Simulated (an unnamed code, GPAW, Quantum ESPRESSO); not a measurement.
## Angle-resolved view of monolayer PdS2

Aim: the bands that angle-resolved photoemission would see on monolayer PdS2, and the vacuum level. Spin–orbit coupling is left out of the bands unless a step names it.

Calculated with the unnamed code, Quantum ESPRESSO 7.5 and GPAW 26.7.0; DFT, PBEsol, plane-wave PAW, default files, scalar-relativistic, in the first sound run; inputs show where later runs differ.

**1. The starting structure**

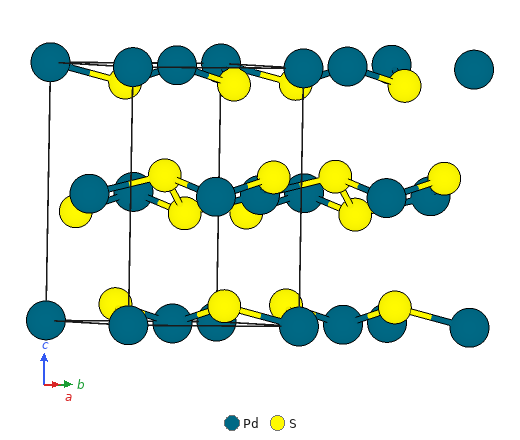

The starting structure, seen slightly off an axis (palladium blue, sulfur yellow). 1×2×1 cells are drawn. Bonds to atoms that aren't drawn are left out. Some periodic images of atoms are drawn too.

**2. The crystal that the slab is cut from**

The crystal itself, as given and without relaxation, is the reference for what the surface changes.

Contents of input.yaml:

```yaml
crystal:
  lattice:
    - [5.46, 0.0, 0.0]
    - [0.0, 5.541, 0.0]
    - [0.0, 0.0, 7.531]
  atoms:
    - { symbol: Pd, position: [0.0, 0.5, 0.5] }
    - { symbol: Pd, position: [0.5, 0.5, 0.0] }
    - { symbol: Pd, position: [0.5, 0.0, 0.5] }
    - { symbol: Pd, position: [0.0, 0.0, 0.0] }
    - { symbol: S, position: [0.107, 0.388, 0.925] }
    - { symbol: S, position: [0.393, 0.612, 0.425] }
    - { symbol: S, position: [0.607, 0.112, 0.075] }
    - { symbol: S, position: [0.893, 0.888, 0.575] }
    - { symbol: S, position: [0.893, 0.612, 0.075] }
    - { symbol: S, position: [0.607, 0.388, 0.575] }
    - { symbol: S, position: [0.393, 0.888, 0.925] }
    - { symbol: S, position: [0.107, 0.112, 0.425] }
kpoints:
  mp_grid: { grid: [4, 4, 4] }
scf:
  occupations: { method: fermi_dirac, width: 0.02 }
  n_extra_bands: 4
hamiltonian:
  xc: pbesol
  pseudopotentials: { kind: paw }
output:
  forces: true
  stress: true
```

On the command line:

```sh
$ dft run input.yaml --threads 4 --pin off --max-ram 12288MiB --backend cpu --events-out ev --progress --plain --runs-dir out
```

Numbers of over 12 decimals in the logs are rounded to 6 here.

The program printed:

```text
scf.n_extra_bands = 4 over 60 filled bands (N_el = 120.0): the run solves 64 bands
Engine: dft, x86_64-unknown-linux-gnu
Pseudopotentials: kind: paw
Pseudopotential: Pd, paw, valence charge 18, recommended cutoff 420 eV (normal), Pd.paw
Pseudopotential: S, paw, valence charge 6, recommended cutoff 420 eV (normal), S.paw
Functional definition: PBEsol
  exchange = pbesol_x
  correlation = pbesol_c
Crystal: 12 atoms, lattice volume = 227.842 Å³
Basis set: ecut = 420 eV, 4449 PW (Γ), exchange–correlation on 80×80×108 points (8 copies of the dense FFT grid, shifted against one another)
Bands: 64, of which v1, the nominal top of the filled ones, is band 60 counted from 1 (59 counted from 0)
Symmetry: 8 space group operations
Space group: Pbca (ITA 61), of the structure as read, at distance tolerance 6.1e-5 Å
k-points: 27 of 64
Non-local potential: Pd, projectors of the file, l = 0: 2, l = 1: 2, l = 2: 2, l = 3: 1
Non-local potential: S, projectors of the file, l = 0: 2, l = 1: 2, l = 2: 2
PAW form: soft (Blöchl's): semilocal exchange-correlation on the pseudo side does not see the compensation charge
PAW frozen core: Pd, regenerated for the run's functional, and the local potential with it (the file was generated under x = pbe(κ = 0.804, μ = 0.219515), c = pbe(β = 0.066725))
PAW frozen core: S, regenerated for the run's functional, and the local potential with it (the file was generated under x = pbe(κ = 0.804, μ = 0.219515), c = pbe(β = 0.066725))
PAW one-centre angular grid: Pd, 590 points (default); XC on 64 Gauss nodes
PAW one-centre angular grid: S, 110 points (default); XC on 64 Gauss nodes
Initial density: superposition of atomic densities (neutral atoms: chi_scale 0, normalization atom), corrected by the library's trained network
Initial wavefunctions: pseudopotential atomic-orbital guess
Functional: x = pbesol(κ = 0.804, μ = 0.123457), c = pbesol(β = 0.046)
SCF iter   1: F=—  HF=-34709.637786 eV  |F-HF|=—  |Δ(HF+E_count)|=         —  Δρ=7.51e-3  dr2=1.21e-1  ethr=1.77e-3  ⟨swp⟩=6.0  Hψ=7187  notcnv=0
preconditioner: auto → LDOS  [insulator: Δε(μ)=0.138 eV  Ē_g=6.850 eV  σ=0.020 eV  W_gap=0.85  n_scr=56 (ndim 8)  ℏωp=23.1 eV  f_vac=0.022  D(μ)=1.43/eV (n_scr^D=2)  ε∞_Penn≈12.4  β→1.0]
SCF iter   2: F=—  HF=-34709.656772 eV  |F-HF|=—  |Δ(HF+E_count)|=   1.90e-2  Δρ=8.58e-3  dr2=1.85e-1  ethr=1.01e-4  ⟨swp⟩=2.9  Hψ=3976  notcnv=0
SCF iter   3: F=—  HF=-34709.607642 eV  |F-HF|=—  |Δ(HF+E_count)|=   4.91e-2  Δρ=1.24e-3  dr2=3.32e-3  ethr=1.01e-4  ⟨swp⟩=2.6  Hψ=3170  notcnv=0
SCF iter   4: F=—  HF=-34709.606898 eV  |F-HF|=—  |Δ(HF+E_count)|=   7.44e-4  Δρ=1.14e-4  dr2=2.97e-5  ethr=2.76e-6  ⟨swp⟩=2.0  Hψ=2807  notcnv=0
SCF iter   5: F=—  HF=-34709.606925 eV  |F-HF|=—  |Δ(HF+E_count)|=   2.69e-5  Δρ=2.49e-5  dr2=1.81e-6  ethr=2.48e-8  ⟨swp⟩=2.0  Hψ=3035  notcnv=0
SCF iter   6: F=-34709.606925 eV  HF=-34709.606925 eV  |F-HF|=4.62e-9  |Δ(HF+E_count)|=   3.73e-7  Δρ=5.46e-6  dr2=4.25e-8  ethr=8.33e-11  ⟨swp⟩=3.0  Hψ=7485  notcnv=0
SCF 1 converged in 6 iterations: F = -34709.606925 eV  dr2 = 4.25e-8
  greatest PAW one-centre occupation: 0.999 electrons in one spin orbital (limit 2), on the Pd atom at site 3 (counted from 0), in its partial waves of l = 0
SCF converged after 6 iterations
Free energy (F): -34709.606925 eV
Harris-Foulkes:  -34709.606925 eV  (|F-HF|=4.62e-9)
Internal energy: -34709.604443 eV  (E = F + TS)
E sigma→0 (E₀):  -34709.605684 eV
Entropy (-TS):   -0.002482 eV (-0.207 meV/atom)
Fermi energy:    9.902331 eV
--- Per-component energies (eV) ---
  E_band       = -1247.470792
  E_kinetic    = 2914.651780
  E_local      = -12855.314945  (includes V_loc(G=0)·N_el)
  E_nonlocal   = 1105.787996
  E_hartree    = 5245.695023
  E_xc         = -1440.579411
  E_vxc        = -1544.955199  (∫ρ·V_xc dr)
  E_paw        = -19412.935891  (= ΣΔE_a)
  E_vpaw       = -1359.035614  (= ΣTr[D̂ρ^β])
  E_aug_tail   = 0.000810  (compensation charges beyond the density's cutoff)
  E_ewald      = -10268.615496
  E_core_change = 1.705691  (= ΣΔE_core)
  E_smearing   = -0.002482  (= −TS)
  E_closure    = -0.000000  (closes the sum)
  Σ components = -34709.606925   (vs F -34709.606925, Δ=0.00e0)
--- Forces (eV/Å), atoms counted from 1 ---
  atom   1  Pd    -0.00000000     0.00000000     0.00000000
  atom   2  Pd     0.00000000     0.00000000     0.00000000
  atom   3  Pd    -0.00000000     0.00000000     0.00000000
  atom   4  Pd    -0.00000000     0.00000000     0.00000000
  atom   5  S      0.30149201    -0.29994666    -0.61794259
  atom   6  S     -0.30149201     0.29994666    -0.61794259
  atom   7  S      0.30149201     0.29994666     0.61794259
  atom   8  S     -0.30149201    -0.29994666     0.61794259
  atom   9  S     -0.30149201     0.29994666     0.61794259
  atom  10  S      0.30149201    -0.29994666     0.61794259
  atom  11  S     -0.30149201    -0.29994666    -0.61794259
  atom  12  S      0.30149201     0.29994666    -0.61794259
  max |Σ_I F_I| component: 1.11e-16 eV/Å
--- Stress (GPa, compression-positive) ---
        2.472374       0.000000       0.000000
        0.000000       2.164909       0.000000
        0.000000       0.000000       1.488516
  P = ⅓ Tr σ = 2.0419 GPa (20.419 kbar)
--- Band table (eV; the first three rows and the last of 27) ---
  k-point 0: bands = [... 56 lower, 8.5986, 8.6906, 8.7365, 9.9925, 11.1313, 11.2470, 11.3792, 11.8013]
  k-point 1: bands = [... 56 lower, 8.5713, 8.5858, 8.6006, 9.5723, 10.9377, 11.0114, 11.5278, 11.7833]
  k-point 2: bands = [... 56 lower, 8.3153, 8.3153, 8.8638, 8.8638, 10.7964, 10.7964, 11.6717, 11.6717]
  k-point 26: bands = [... 56 lower, 7.9944, 7.9944, 7.9944, 7.9944, 9.9871, 9.9871, 9.9871, 9.9871]
```

It took 4.5 s on 4 threads of AMD EPYC 9R14 (Zen 4), shared host; peak memory 0.88 GiB.

Reading the cycles: dr2 is the Hartree energy of the density residual (eV), the measure of convergence; HF is the Harris–Foulkes estimate of the energy, which meets the free energy F at convergence.

Numbers from this step:

- free energy: -34709.6069 eV
- energy at zero smearing: -34709.6057 eV
- smearing term TS: 0.002482 eV
- Fermi energy: 9.902 eV
- symmetry operations: 8
- pressure: 2.042 GPa

The largest force, 0.75 eV/Å, shows that the atoms would still move at this level, mesh and basis. At 2.0 GPa the cell is away from the equilibrium volume of this level: left free, it would expand.

**3. Relaxation**

System of this step: PdS2. The cell holds 6 atoms: 4 S and 2 Pd. Its edges and angles: a = 5.460 Å, b = 5.541 Å, c = 16.130 Å, α = 90.0°, β = 90.0°, γ = 90.0°. It derives from PdS2. How the cell was made: sheets cut from a layered crystal; 1 sheet. Regions: L1, 2 atoms (2 S); L2, 2 atoms (2 Pd); L3, 2 atoms (2 S). Vacuum lies along c.

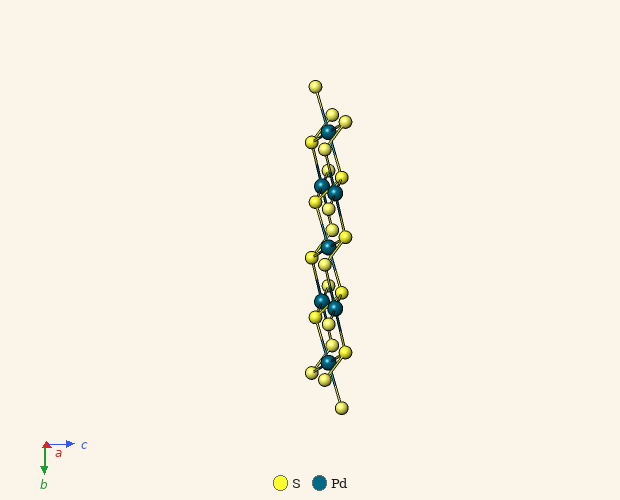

The cell of this step (sulfur yellow, palladium blue). 1×2×1 cells are drawn. Some periodic images of atoms are drawn too.

Levels and vacuum steps follow bond lengths, so the atoms are relaxed first. A dispersion term is on.

Contents of input.yaml:

```yaml
crystal:
  lattice:
    - [5.46, 0.0, 0.0]
    - [0.0, 5.541, 0.0]
    - [0.0, 0.0, 16.12965]
  atoms:
    - { symbol: S, position: [0.893, 0.888, 0.535017809] }
    - { symbol: S, position: [0.607, 0.388, 0.535017809] }
    - { symbol: Pd, position: [0.0, 0.5, 0.5] }
    - { symbol: Pd, position: [0.5, 0.0, 0.5] }
    - { symbol: S, position: [0.393, 0.612, 0.464982191] }
    - { symbol: S, position: [0.107, 0.112, 0.464982191] }
kpoints:
  mp_grid: { grid: [4, 4, 1] }
scf:
  occupations: { method: fermi_dirac, width: 0.02 }
  n_extra_bands: 8
hamiltonian:
  xc: pbesol
  pseudopotentials: { kind: paw }
  dispersion: d3bj
output:
  forces: true
  write_potential: true
  volumetric_format: []
relax:
  f_tol: 0.03
  max_steps: 45
  cell: { fix: [c, alpha, beta] }
```

The program printed:

```text
[...]
Crystal: 6 atoms, lattice volume = 487.984 Å³
Basis set: ecut = 420 eV, 9529 PW (Γ), exchange–correlation on 80×80×216 points (8 copies of the dense FFT grid, shifted against one another)
Bands: 38, of which v1, the nominal top of the filled ones, is band 30 counted from 1 (29 counted from 0)
Symmetry: 4 space group operations
[...]
k-points: 9 of 16
[...]
SCF iter   1: F=—  HF=-17355.376728 eV  |F-HF|=—  |Δ(HF+E_count)|=         —  Δρ=3.35e-3  dr2=4.22e-2  ethr=1.77e-3  ⟨swp⟩=9.0  Hψ=1827  notcnv=0  defer=3
[...]
SCF iter   7: F=-17355.368856 eV  HF=-17355.368856 eV  |F-HF|=9.50e-9  |Δ(HF+E_count)|=   6.34e-7  Δρ=1.19e-6  dr2=1.03e-8  ethr=1.67e-10  ⟨swp⟩=10.9  Hψ=2575  notcnv=0
SCF 1 converged in 7 iterations: F = -17355.368856 eV  dr2 = 1.03e-8
[...]
relax step   1: F+E_penalty+E_count = -17355.36885554 eV  Δ(F+E_penalty+E_count) = +0.000e0 eV  max|allowed force component| = 6.192e-1 eV/Å  Δτ_max = 0.0000 Å  P = +0.107 GPa  Ω = 487.984 Å³  fix = [c, alpha, beta]  reactions: c +0.456 GPa; alpha +0.334 GPa/rad  (7 SCF iters, dr2 threshold 1.00e-7 eV, accepted)
Crystal: 6 atoms, lattice volume = 479.530 Å³
Basis set: ecut = 420 eV, 9333 PW (Γ), exchange–correlation on 80×80×216 points (8 copies of the dense FFT grid, shifted against one another)
[...]
iter 1 solved again at ethr=3.85e-5 eV; its pass at ethr=3.10e-3 eV (dr2=2.31e-2 eV) is discarded
[...]
SCF iter   6: F=-17355.452389 eV  HF=-17355.452389 eV  |F-HF|=4.33e-8  |Δ(HF+E_count)|=   7.12e-7  Δρ=6.09e-6  dr2=1.86e-7  ethr=1.00e-9  ⟨swp⟩=11.0  Hψ=2676  notcnv=0
SCF 2 converged in 6 iterations: F = -17355.452389 eV  dr2 = 1.86e-7
relax step   2: F+E_penalty+E_count = -17355.45238859 eV  Δ(F+E_penalty+E_count) = -8.353e-2 eV  max|allowed force component| = 1.544e-1 eV/Å  Δτ_max = 0.0541 Å  P = -0.029 GPa  Ω = 479.530 Å³  energy of the carried Pulay correction = +3.581e-4 eV  fix = [c, alpha, beta]  reactions: c +0.124 GPa; alpha +0.113 GPa/rad  (6 SCF iters, dr2 threshold 6.00e-7 eV, accepted)
Crystal: 6 atoms, lattice volume = 472.729 Å³
Basis set: ecut = 420 eV, 9239 PW (Γ), exchange–correlation on 80×80×216 points (8 copies of the dense FFT grid, shifted against one another)
[...]
SCF iter   6: F=-17355.463401 eV  HF=-17355.463401 eV  |F-HF|=5.01e-8  |Δ(HF+E_count)|=   3.00e-7  Δρ=3.48e-6  dr2=7.58e-8  ethr=1.00e-9  ⟨swp⟩=10.7  Hψ=2602  notcnv=0
SCF 3 converged in 6 iterations: F = -17355.463401 eV  dr2 = 7.58e-8
relax step   3: F+E_penalty+E_count = -17355.46340117 eV  Δ(F+E_penalty+E_count) = -1.101e-2 eV  max|allowed force component| = 4.646e-2 eV/Å  Δτ_max = 0.0375 Å  P = -0.030 GPa  Ω = 472.729 Å³  energy of the carried Pulay correction = +6.508e-4 eV  fix = [c, alpha, beta]  reactions: c -0.033 GPa; alpha -0.041 GPa/rad  (6 SCF iters, dr2 threshold 6.00e-7 eV, accepted)
[...]
relax step   4: F+E_penalty+E_count = -17355.46397804 eV  Δ(F+E_penalty+E_count) = -5.769e-4 eV  max|allowed force component| = 1.047e-2 eV/Å  Δτ_max = 0.0056 Å  P = +0.002 GPa  Ω = 472.752 Å³  energy of the carried Pulay correction = +6.498e-4 eV  fix = [c, alpha, beta]  reactions: c -0.010 GPa; alpha +0.008 GPa/rad  (5 SCF iters, dr2 threshold 1.35e-7 eV, accepted)
Basis set: ecut = 420 eV, 9235 PW (Γ), exchange–correlation on 72×80×216 points (8 copies of the dense FFT grid, shifted against one another)
[...]
SCF iter   6: F=-17355.463283 eV  HF=-17355.463283 eV  |F-HF|=3.64e-12  |Δ(HF+E_count)|=  7.28e-11  Δρ=3.50e-8  dr2=3.91e-12  ethr=1.00e-12  ⟨swp⟩=8.3  Hψ=1828  notcnv=0
SCF 5 converged in 6 iterations: F = -17355.463283 eV  dr2 = 3.91e-12
[...]
relax step   5: F+E_penalty+E_count = -17355.46328287 eV  Δ(F+E_penalty+E_count) = +6.952e-4 eV  max|allowed force component| = 1.053e-2 eV/Å  Δτ_max = 0.0000 Å  P = +0.002 GPa  Ω = 472.752 Å³  fix = [c, alpha, beta]  reactions: c -0.011 GPa; alpha +0.008 GPa/rad  stress off target by 2.09e-2 GPa on what of the cell is left free  SCF on the basis re-selected at this cell (its energy is not comparable with the rows above)  (6 SCF iters)
basis re-selected at this cell: Δ(F+E_penalty+E_count) = +6.952e-4 eV, ΔP = +0.000 GPa vs the last step (what re-selecting the basis moved, of the pressure what is left beyond the Pulay correction that the steps carried, after the strain that the cell walked since its last selection, with what the two solves' SCF thresholds leave and, on support functions, any second-order correction that the steps lacked; it is no measure of the basis error at this ecutwfc). The dense FFT grid was sized anew with the basis: this SCF ran on 36×40×108 points, the steps before it on 40×40×108, so part of this shift can come from that change (see relax.cell in the input reference). [rest of the remark cut]
SCF converged after 6 iterations
Free energy (F): -17355.463283 eV
[...]
Internal energy: -17355.463283 eV  (E = F + TS)
E sigma→0 (E₀):  -17355.463283 eV
Fermi energy:    -1.380344 eV
[...]
--- Forces (eV/Å), atoms counted from 1 ---
  atom   1  S      0.01053454    -0.00859706    -0.00676859
  atom   2  S     -0.01053454    -0.00859706    -0.00676859
  atom   3  Pd    -0.00000000     0.00000000     0.00000000
  atom   4  Pd     0.00000000    -0.00000000     0.00000000
  atom   5  S      0.01053454     0.00859706     0.00676859
  atom   6  S     -0.01053454     0.00859706     0.00676859
  max |Σ_I F_I| component: 0.00e0 eV/Å
--- Stress (GPa, compression-positive) ---
       -0.002677       0.000000       0.000000
        0.000000       0.020890      -0.007586
        0.000000      -0.007586      -0.010945
  P = ⅓ Tr σ = 0.0024 GPa (0.024 kbar)
--- Band table (eV; the first three rows and the last of 9) ---
  k-point 0: bands = [... 26 lower, -3.6296, -2.9887, -2.9262, -2.0843, 0.1254, 0.3175, 0.5637, 1.2634, ... 4 higher]
  k-point 1: bands = [... 26 lower, -3.6470, -3.1793, -2.9015, -2.1667, -0.0717, -0.0201, 0.4694, 1.1841, ... 4 higher]
  k-point 2: bands = [... 26 lower, -3.3892, -3.3892, -2.3763, -2.3763, -0.1612, -0.1612, 0.5454, 0.5454, ... 4 higher]
  k-point 8: bands = [... 26 lower, -3.4468, -3.4468, -3.0121, -3.0121, -0.6838, -0.6838, 1.4023, 1.4023, ... 4 higher]
--- Relaxed structure (4 steps of the walk, 4 accepted, 1 SCFs on fresh bases) ---
  F+E_penalty+E_count = -17355.46328287 eV   max|allowed force component| = 1.053e-2 eV/Å   (the final SCF, on the basis selected at the relaxed cell)
  cell:  # Å, volume = 472.7523 Å³
    - [5.357712, 0, 0]
    - [0, 5.470529, 0]
    - [0, 0, 16.12965]
  atoms:
    - { symbol: S, position: [0.896107, 0.888468, 0.540297] }
    - { symbol: S, position: [0.603893, 0.388468, 0.540297] }
    - { symbol: Pd, position: [0, 0.5, 0.5] }
    - { symbol: Pd, position: [0.5, 0, 0.5] }
    - { symbol: S, position: [0.396107, 0.611532, 0.459703] }
    - { symbol: S, position: [0.103893, 0.111532, 0.459703] }
```

It took 8.8 s on 4 threads; peak memory 0.94 GiB; 32 s of CPU time.

The steps of the relaxation:

| step | energy less that of the first step (eV) | largest force component (eV/Å) | pressure (GPa) | volume (Å³) |
| --- | --- | --- | --- | --- |
| 1 | 0.0000 | 0.6192 | 0.11 | 487.98 |
| 2 | -0.0835 | 0.1544 | -0.03 | 479.53 |
| 3 | -0.0945 | 0.0465 | -0.03 | 472.73 |
| 4 | -0.0951 | 0.0105 | 0.00 | 472.75 |
| 5* | -0.0944 | 0.0105 | 0.00 | 472.75 |

Relaxation steps marked * repeat the geometry before them on a plane-wave basis chosen anew for their cell, so energy and pressure can jump there.

Forces are held to the 4 operations that the run works with; a distortion that breaks them can't arise in this run.

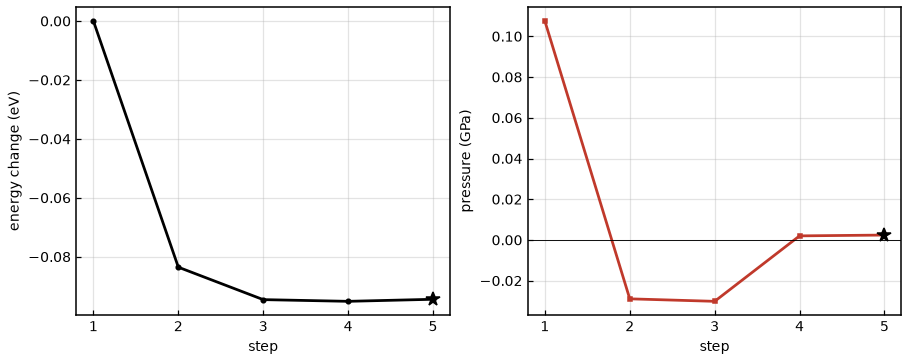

Energy and pressure along the relaxation. Stars mark steps on a basis chosen anew.

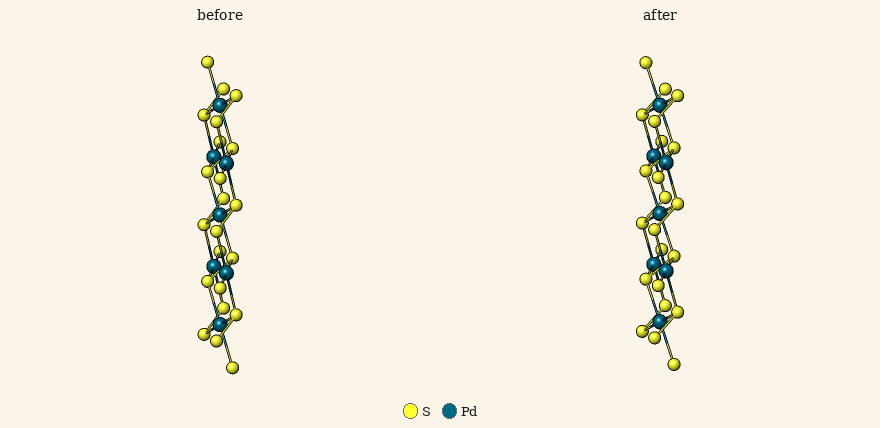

The structure before and after the relaxation, drawn at the same scale.

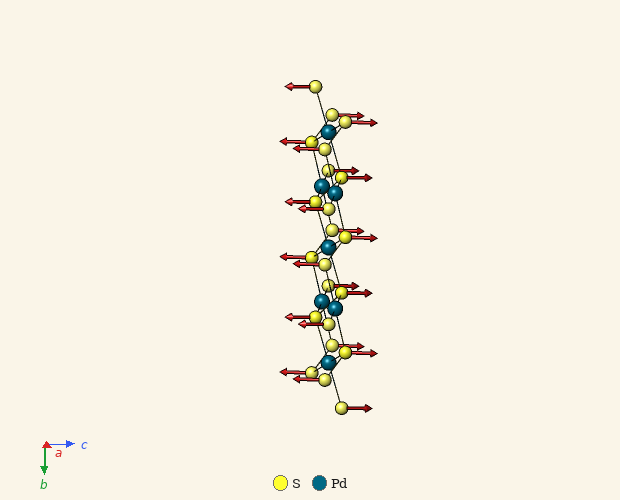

Displacements in the relaxation, exaggerated, measured against the changing cell; the longest in the cell stands for 0.09 Å. 1×2×1 cells are drawn. Some periodic images of atoms are drawn too.

| cell as run | before | after | change |
| --- | --- | --- | --- |
| a (Å) | 5.460 | 5.358 | -1.9 % |
| b (Å) | 5.541 | 5.471 | -1.3 % |

The atoms that moved most (Å, along periodic axes as changes of fractional coordinates times the final cell, across vacuum about the mean position):

| atom | dx | dy | dz | length |
| --- | --- | --- | --- | --- |
| S5 | 0.017 | -0.003 | -0.085 | 0.087 |
| S6 | -0.017 | -0.003 | -0.085 | 0.087 |
| S1 | 0.017 | 0.003 | 0.085 | 0.087 |
| S2 | -0.017 | 0.003 | 0.085 | 0.087 |

Final coordinates:

```xyz
6
Lattice="5.3577 0.0000 0.0000 0.0000 5.4705 0.0000 0.0000 0.0000 16.1297" Properties=species:S:1:pos:R:3
S     4.8011    4.8604    8.7148
S     3.2355    2.1251    8.7148
Pd    0.0000    2.7353    8.0648
Pd    2.6789    0.0000    8.0648
S     2.1222    3.3454    7.4149
S     0.5566    0.6101    7.4149
```

A gap read on the k-mesh alone can miss the band edges.

This step gave:

```
free energy                                                         : -17355.4633 eV
Fermi energy                                                        : -1.380 eV
symmetry operations                                                 : 4
pressure                                                            : 0.002423 GPa
gap on the k-mesh                                                   : 1.401 eV
ionisation potential, upper face                                    : 5.590 eV
upper vacuum level less the lowest empty level (Kohn–Sham affinity) : 4.190 eV
ionisation potential, lower face                                    : 5.590 eV
```

The relaxation ends with a largest force component of 0.011 eV/Å.

[end of part 1 of 7]

[Logs are printed without paths, hosts, clocks, repeated set-up lines and the standing remarks that a program may print on its own settings, such as how far it seeks lower states.]

[Hosts, paths, dates, database ids (printed as entryN), source tags and the programs' standing remarks are cut or masked in the printed files.]

[Maps of the electrostatic potential energy from the unnamed code leave out the sawtooth potential of an applied field or a dipole correction, so their vacuum need not be flat; work functions include it.]
